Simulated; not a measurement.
**BFH₂SeSi: a short trajectory**

Aim: follow BFH₂SeSi for 50 steps with a Nosé-Hoover thermostat (700 K) and see how far bonds stretch and how energy moves between motion and potential.

Method: BLYP/6-31G* with D3(BJ) dispersion; program: unnamed code, Gaussian basis.

## (1) Structure used throughout

An earlier PBE0-D4 in a triple-zeta def2 set relaxation fixed the geometry.

SMILES `FB1[SiH2][Se]1`, 6 atoms, charge 0, spin multiplicity 1.

Atoms are counted from 1 here; the program's logs count them from 0.

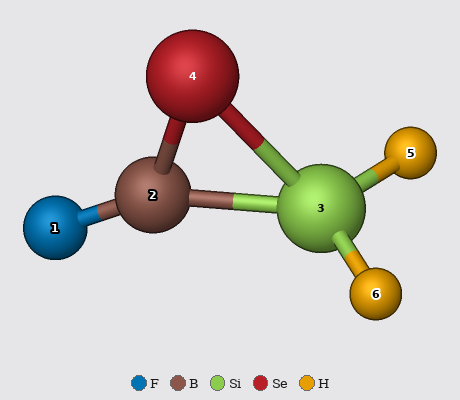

The geometry (fluorine blue, boron brown, silicon green, selenium red, hydrogen amber); atoms are numbered from 1 in the order of the file.

## (2) Dynamics

in.yaml reads:

```yaml
crystal:
  periodic: [false, false, false]
  atoms:
    - {symbol: F, position_ang: [0.326272, -2.351948, 0.512170]}
    - {symbol: B, position_ang: [-0.038798, -1.148900, 0.150843]}
    - {symbol: Si, position_ang: [0.279119, 0.757133, -0.001390]}
    - {symbol: Se, position_ang: [-1.604707, -0.423637, -0.698233]}
    - {symbol: H, position_ang: [1.054492, 1.378054, -1.101851]}
    - {symbol: H, position_ang: [0.025623, 1.725198, 1.092362]}
basis:
  gaussian: {orbitals: "6-31G*"}
hamiltonian: {xc: {name: BLYP}, dispersion: d3bj}
md: {timestep: 0.5 fs, n_steps: 50, ensemble: nvt_nose_hoover, temperature: 700, initial_velocities: maxwell_boltzmann, seed: 851}
```

Run with:

```sh
$ dft run in.yaml --threads 2 --pin off --events-out ev --progress --plain --max-ram 4352MiB
```

The log of the run:

```text
Functional definition: BLYP
  name "BLYP"
  cite "Becke, Phys. Rev. A 38, 3098 (1988) doi:10.1103/PhysRevA.38.3098"
  cite "Lee, Yang & Parr, Phys. Rev. B 37, 785 (1988) doi:10.1103/PhysRevB.37.785"
  parameter beta = 0.0042
  parameter a = 0.04918
  parameter b = 0.132
  parameter c = 0.2533
  parameter d = 0.349
  exchange = b88_x(beta = beta)
  correlation = lyp_c(a = a, b = b, c = c, d = d)
927 factors; their error is unknown
mean field evaluation 1: about -76644.5429 eV, gradient 2.9e1 eV
mean field evaluation 2: about -76641.3771 eV, gradient 4.9e1 eV
mean field evaluation 4: about -76646.3712 eV, gradient 3.7e0 eV
mean field evaluation 8: about -76646.4076 eV, gradient 1.3e-1 eV
mean field evaluation 16: about -76646.3212 eV, gradient 4.9e-5 eV
mean field -76646.32117668 eV, -2816.7003505005 hartree, gradient 4.9e-5 eV, S^2 0.000000; 0 other end points of the search recorded, 0 dependent functions left out
the calculation of the forces begins
reference -76646.32147368 eV, -2816.7003614153 hartree; 32, 32 occupied and 56, 56 virtual orbitals, 927 factors
md step     0: t =     0.00 fs  T =   700.0 K  F+E_penalty+E_count = -76646.64334680 eV  E_kin = 0.361928 eV  conserved = -76646.28141880 eV  (27 SCF iters)
these checks for a lower state are left out or cut short: starts, cluster_reference, orbital_swaps, neighbouring_geometries, increment
927 factors; their error is unknown
mean field -76646.32189535 eV, -2816.7003769113 hartree, gradient 1.9e-5 eV, S^2 0.000000; 0 other end points of the search recorded, 0 dependent functions left out
the calculation of the forces begins
reference -76646.32219197 eV, -2816.7003878116 hartree; 32, 32 occupied and 56, 56 virtual orbitals, 927 factors
md step     1: t =     0.50 fs  T =   700.5 K  F+E_penalty+E_count = -76646.64342034 eV  E_kin = 0.362165 eV  conserved = -76646.28125541 eV  (31 SCF iters, 3 dispersion substeps)
these checks for a lower state are left out or cut short: starts, cluster_reference, orbital_swaps, neighbouring_geometries, increment
927 factors; their error is unknown
mean field -76646.30647958 eV, -2816.6998103921 hartree, gradient 1.9e-5 eV, S^2 0.000000; 0 other end points of the search recorded, 0 dependent functions left out
the calculation of the forces begins
reference -76646.30677579 eV, -2816.6998212777 hartree; 32, 32 occupied and 56, 56 virtual orbitals, 927 factors
md step     2: t =     1.00 fs  T =   670.0 K  F+E_penalty+E_count = -76646.62741594 eV  E_kin = 0.346440 eV  conserved = -76646.28097651 eV  (31 SCF iters, 3 dispersion substeps)
[... from here on, the SCF cycles and remarks between the steps are left out ...]
md step     3: t =     1.50 fs  T =   616.2 K  F+E_penalty+E_count = -76646.59923414 eV  E_kin = 0.318578 eV  conserved = -76646.28065739 eV  (31 SCF iters, 3 dispersion substeps)
md step     4: t =     2.00 fs  T =   547.7 K  F+E_penalty+E_count = -76646.56354784 eV  E_kin = 0.283200 eV  conserved = -76646.28035103 eV  (31 SCF iters, 3 dispersion substeps)
md step     5: t =     2.50 fs  T =   473.6 K  F+E_penalty+E_count = -76646.52495895 eV  E_kin = 0.244879 eV  conserved = -76646.28008832 eV  (31 SCF iters, 3 dispersion substeps)
md step     6: t =     3.00 fs  T =   401.6 K  F+E_penalty+E_count = -76646.48748884 eV  E_kin = 0.207626 eV  conserved = -76646.27987968 eV  (31 SCF iters, 3 dispersion substeps)
md step     7: t =     3.50 fs  T =   337.8 K  F+E_penalty+E_count = -76646.45435159 eV  E_kin = 0.174653 eV  conserved = -76646.27972641 eV  (31 SCF iters, 3 dispersion substeps)
md step     8: t =     4.00 fs  T =   286.9 K  F+E_penalty+E_count = -76646.42790747 eV  E_kin = 0.148325 eV  conserved = -76646.27962348 eV  (31 SCF iters, 3 dispersion substeps)
md step     9: t =     4.50 fs  T =   251.9 K  F+E_penalty+E_count = -76646.40972858 eV  E_kin = 0.130220 eV  conserved = -76646.27956497 eV  (31 SCF iters, 3 dispersion substeps)
md step    10: t =     5.00 fs  T =   234.5 K  F+E_penalty+E_count = -76646.40070096 eV  E_kin = 0.121230 eV  conserved = -76646.27954563 eV  (32 SCF iters, 3 dispersion substeps)
md step    11: t =     5.50 fs  T =   235.3 K  F+E_penalty+E_count = -76646.40111284 eV  E_kin = 0.121645 eV  conserved = -76646.27956361 eV  (31 SCF iters, 3 dispersion substeps)
md step    12: t =     6.00 fs  T =   253.7 K  F+E_penalty+E_count = -76646.41069010 eV  E_kin = 0.131192 eV  conserved = -76646.27962041 eV  (30 SCF iters, 3 dispersion substeps)
md step    13: t =     6.50 fs  T =   288.2 K  F+E_penalty+E_count = -76646.42856902 eV  E_kin = 0.149005 eV  conserved = -76646.27972067 eV  (31 SCF iters, 3 dispersion substeps)
md step    14: t =     7.00 fs  T =   335.7 K  F+E_penalty+E_count = -76646.45321712 eV  E_kin = 0.173547 eV  conserved = -76646.27987070 eV  (31 SCF iters, 3 dispersion substeps)
md step    15: t =     7.50 fs  T =   391.7 K  F+E_penalty+E_count = -76646.48233609 eV  E_kin = 0.202518 eV  conserved = -76646.28007495 eV  (31 SCF iters, 3 dispersion substeps)
md step    16: t =     8.00 fs  T =   450.3 K  F+E_penalty+E_count = -76646.51280548 eV  E_kin = 0.232799 eV  conserved = -76646.28033262 eV  (32 SCF iters, 3 dispersion substeps)
md step    17: t =     8.50 fs  T =   503.9 K  F+E_penalty+E_count = -76646.54073616 eV  E_kin = 0.260514 eV  conserved = -76646.28063112 eV  (47 SCF iters, 3 dispersion substeps)
md step    18: t =     9.00 fs  T =   544.0 K  F+E_penalty+E_count = -76646.56172165 eV  E_kin = 0.281287 eV  conserved = -76646.28093900 eV  (31 SCF iters, 3 dispersion substeps)
md step    19: t =     9.50 fs  T =   562.4 K  F+E_penalty+E_count = -76646.57138207 eV  E_kin = 0.290792 eV  conserved = -76646.28119908 eV  (31 SCF iters, 3 dispersion substeps)
md step    20: t =    10.00 fs  T =   552.5 K  F+E_penalty+E_count = -76646.56627393 eV  E_kin = 0.285659 eV  conserved = -76646.28133122 eV  (31 SCF iters, 3 dispersion substeps)
md step    21: t =    10.50 fs  T =   511.9 K  F+E_penalty+E_count = -76646.54511562 eV  E_kin = 0.264690 eV  conserved = -76646.28124789 eV  (31 SCF iters, 3 dispersion substeps)
md step    22: t =    11.00 fs  T =   445.0 K  F+E_penalty+E_count = -76646.51005525 eV  E_kin = 0.230084 eV  conserved = -76646.28089237 eV  (32 SCF iters, 3 dispersion substeps)
md step    23: t =    11.50 fs  T =   363.8 K  F+E_penalty+E_count = -76646.46738859 eV  E_kin = 0.188101 eV  conserved = -76646.28029518 eV  (31 SCF iters, 3 dispersion substeps)
md step    24: t =    12.00 fs  T =   287.0 K  F+E_penalty+E_count = -76646.42693589 eV  E_kin = 0.148411 eV  conserved = -76646.27960731 eV  (32 SCF iters, 3 dispersion substeps)
md step    25: t =    12.50 fs  T =   235.4 K  F+E_penalty+E_count = -76646.39962533 eV  E_kin = 0.121696 eV  conserved = -76646.27907464 eV  (32 SCF iters, 3 dispersion substeps)
md step    26: t =    13.00 fs  T =   224.5 K  F+E_penalty+E_count = -76646.39377934 eV  E_kin = 0.116063 eV  conserved = -76646.27892135 eV  (32 SCF iters, 3 dispersion substeps)
md step    27: t =    13.50 fs  T =   258.8 K  F+E_penalty+E_count = -76646.41177323 eV  E_kin = 0.133825 eV  conserved = -76646.27922128 eV  (32 SCF iters, 3 dispersion substeps)
md step    28: t =    14.00 fs  T =   329.7 K  F+E_penalty+E_count = -76646.44894684 eV  E_kin = 0.170458 eV  conserved = -76646.27984843 eV  (30 SCF iters, 3 dispersion substeps)
md step    29: t =    14.50 fs  T =   418.5 K  F+E_penalty+E_count = -76646.49546013 eV  E_kin = 0.216379 eV  conserved = -76646.28055628 eV  (31 SCF iters, 3 dispersion substeps)
md step    30: t =    15.00 fs  T =   503.8 K  F+E_penalty+E_count = -76646.53997693 eV  E_kin = 0.260486 eV  conserved = -76646.28111342 eV  (31 SCF iters, 3 dispersion substeps)
md step    31: t =    15.50 fs  T =   567.9 K  F+E_penalty+E_count = -76646.57320330 eV  E_kin = 0.293602 eV  conserved = -76646.28139850 eV  (31 SCF iters, 3 dispersion substeps)
md step    32: t =    16.00 fs  T =   600.4 K  F+E_penalty+E_count = -76646.58986586 eV  E_kin = 0.310447 eV  conserved = -76646.28140942 eV  (31 SCF iters, 3 dispersion substeps)
md step    33: t =    16.50 fs  T =   599.3 K  F+E_penalty+E_count = -76646.58891227 eV  E_kin = 0.309886 eV  conserved = -76646.28121823 eV  (31 SCF iters, 3 dispersion substeps)
md step    34: t =    17.00 fs  T =   568.7 K  F+E_penalty+E_count = -76646.57254494 eV  E_kin = 0.294019 eV  conserved = -76646.28091717 eV  (31 SCF iters, 3 dispersion substeps)
md step    35: t =    17.50 fs  T =   516.1 K  F+E_penalty+E_count = -76646.54486812 eV  E_kin = 0.266862 eV  conserved = -76646.28058429 eV  (31 SCF iters, 3 dispersion substeps)
md step    36: t =    18.00 fs  T =   450.9 K  F+E_penalty+E_count = -76646.51067531 eV  E_kin = 0.233151 eV  conserved = -76646.28027288 eV  (31 SCF iters, 3 dispersion substeps)
md step    37: t =    18.50 fs  T =   381.9 K  F+E_penalty+E_count = -76646.47458575 eV  E_kin = 0.197473 eV  conserved = -76646.28001206 eV  (31 SCF iters, 3 dispersion substeps)
md step    38: t =    19.00 fs  T =   316.7 K  F+E_penalty+E_count = -76646.44054358 eV  E_kin = 0.163762 eV  conserved = -76646.27981142 eV  (31 SCF iters, 3 dispersion substeps)
md step    39: t =    19.50 fs  T =   261.3 K  F+E_penalty+E_count = -76646.41160725 eV  E_kin = 0.135079 eV  conserved = -76646.27966967 eV  (32 SCF iters, 3 dispersion substeps)
md step    40: t =    20.00 fs  T =   219.7 K  F+E_penalty+E_count = -76646.38993168 eV  E_kin = 0.113590 eV  conserved = -76646.27958038 eV  (31 SCF iters, 3 dispersion substeps)
md step    41: t =    20.50 fs  T =   194.7 K  F+E_penalty+E_count = -76646.37685978 eV  E_kin = 0.100651 eV  conserved = -76646.27953578 eV  (31 SCF iters, 3 dispersion substeps)
md step    42: t =    21.00 fs  T =   187.5 K  F+E_penalty+E_count = -76646.37304971 eV  E_kin = 0.096930 eV  conserved = -76646.27953022 eV  (31 SCF iters, 3 dispersion substeps)
md step    43: t =    21.50 fs  T =   198.3 K  F+E_penalty+E_count = -76646.37857629 eV  E_kin = 0.102515 eV  conserved = -76646.27956117 eV  (31 SCF iters, 3 dispersion substeps)
md step    44: t =    22.00 fs  T =   226.2 K  F+E_penalty+E_count = -76646.39297236 eV  E_kin = 0.116944 eV  conserved = -76646.27963034 eV  (32 SCF iters, 3 dispersion substeps)
md step    45: t =    22.50 fs  T =   269.2 K  F+E_penalty+E_count = -76646.41519660 eV  E_kin = 0.139179 eV  conserved = -76646.27974287 eV  (31 SCF iters, 3 dispersion substeps)
md step    46: t =    23.00 fs  T =   324.0 K  F+E_penalty+E_count = -76646.44354242 eV  E_kin = 0.167515 eV  conserved = -76646.27990561 eV  (32 SCF iters, 3 dispersion substeps)
md step    47: t =    23.50 fs  T =   385.8 K  F+E_penalty+E_count = -76646.47552678 eV  E_kin = 0.199469 eV  conserved = -76646.28012381 eV  (32 SCF iters, 3 dispersion substeps)
md step    48: t =    24.00 fs  T =   448.2 K  F+E_penalty+E_count = -76646.50782412 eV  E_kin = 0.231720 eV  conserved = -76646.28039655 eV  (48 SCF iters, 3 dispersion substeps)
md step    49: t =    24.50 fs  T =   503.2 K  F+E_penalty+E_count = -76646.53632754 eV  E_kin = 0.260173 eV  conserved = -76646.28070857 eV  (31 SCF iters, 3 dispersion substeps)
these checks for a lower state are left out or cut short: starts, cluster_reference, orbital_swaps, neighbouring_geometries, increment
927 factors; their error is unknown
mean field -76646.23922241 eV, -2816.6973387366 hartree, gradient 2.2e-5 eV, S^2 0.000000; 0 other end points of the search recorded, 0 dependent functions left out
the calculation of the forces begins
reference -76646.23952119 eV, -2816.6973497166 hartree; 32, 32 occupied and 56, 56 virtual orbitals, 927 factors
927 factors; their error is unknown
mean field evaluation 416: about -76646.3264 eV, gradient 2.8e-1 eV
mean field -76646.23922241 eV, -2816.6973387366 hartree, gradient 2.1e-5 eV, S^2 0.000000; 1 other end points of the search recorded, 0 dependent functions left out
the calculation of the forces begins
reference -76646.23952119 eV, -2816.6973497166 hartree; 32, 32 occupied and 56, 56 virtual orbitals, 927 factors
md step    50: t =    25.00 fs  T =   542.1 K  F+E_penalty+E_count = -76646.55644091 eV  E_kin = 0.280265 eV  conserved = -76646.28102299 eV  (48 SCF iters, 3 dispersion substeps)
Total energy: -76646.55673969 eV, -2816.7090072814 hartree
Atom 0 at     0.401426    -2.384649     0.535929 Å, force    -0.290128     0.586465    -0.116451 eV/Å
Atom 1 at    -0.020521    -1.161950     0.198707 Å, force    -0.321020     0.110823    -0.269780 eV/Å
Atom 2 at     0.344717     0.785348     0.037384 Å, force    -0.222319    -0.613336    -0.241261 eV/Å
Atom 3 at    -1.650994    -0.422730    -0.723438 Å, force     0.860094    -0.138319     0.641279 eV/Å
Atom 4 at     1.074065     1.186381    -1.229645 Å, force    -0.063100     0.292020     0.516666 eV/Å
Atom 5 at     0.192217     1.815969     1.153358 Å, force     0.036474    -0.237653    -0.530454 eV/Å
Dipole moment:     0.236531     0.220059     0.103000 e Å
```

It took 76 s on 2 threads of Arm Neoverse V1, shared host.

## (3) The trajectory

One row in 4; energies are counted from the first frame:

| time (fs) | T (K) | potential (meV) | conserved (meV) | Si3–H6 (Å) |
| --- | --- | --- | --- | --- |
| 0.0 | 700 | 0.0 | 0.00 | 1.482 |
| 2.0 | 548 | 79.8 | 1.07 | 1.598 |
| 4.0 | 287 | 215.4 | 1.80 | 1.667 |
| 6.0 | 254 | 232.7 | 1.80 | 1.664 |
| 8.0 | 450 | 130.5 | 1.09 | 1.591 |
| 10.0 | 552 | 77.1 | 0.09 | 1.472 |
| 12.0 | 287 | 216.4 | 1.81 | 1.375 |
| 14.0 | 330 | 194.4 | 1.57 | 1.379 |
| 16.0 | 600 | 53.5 | 0.01 | 1.481 |
| 18.0 | 451 | 132.7 | 1.15 | 1.598 |
| 20.0 | 220 | 253.4 | 1.84 | 1.666 |
| 22.0 | 226 | 250.4 | 1.79 | 1.661 |
| 24.0 | 448 | 135.5 | 1.02 | 1.585 |

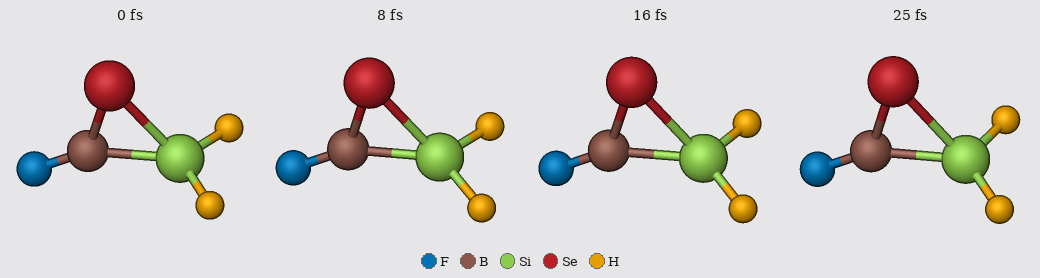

Four frames; sticks are those of the first frame.

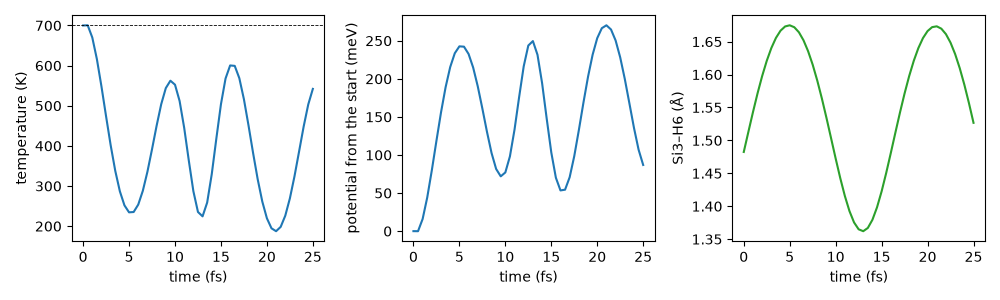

Temperature (the set value dashed), potential energy and the bond that swings most.

Positions (Å) and forces (eV/Å) at 25.0 fs:

```xyz
6

F     0.401   -2.385    0.536   -0.290    0.586   -0.116
B    -0.021   -1.162    0.199   -0.321    0.111   -0.270
Si    0.345    0.785    0.037   -0.222   -0.613   -0.241
Se   -1.651   -0.423   -0.723    0.860   -0.138    0.641
H     1.074    1.186   -1.230   -0.063    0.292    0.517
H     0.192    1.816    1.153    0.036   -0.238   -0.530
```

## (4) What came out

| quantity | value |
| --- | --- |
| length | 50 steps of 0.5 fs |
| temperature, first and last frame | 700, 542 K |
| temperature, second half | mean 374 K, from 187 to 600 K |
| swing of the potential | 270 meV |
| largest change of the conserved energy | 2.50 meV |
| range of Si3–H6 | 1.362 to 1.675 Å |

**Reading.** The temperature starts at 700 K and ranges from 187 to 700 K; in so small a system it swings widely. The conserved energy moves by 2.50 meV, 0.9 % of the potential's swing, so the step is short enough for this stretch. Si3–H6 swings most, by 0.31 Å; no bond breaks. A run of 25 fs gives no averages.
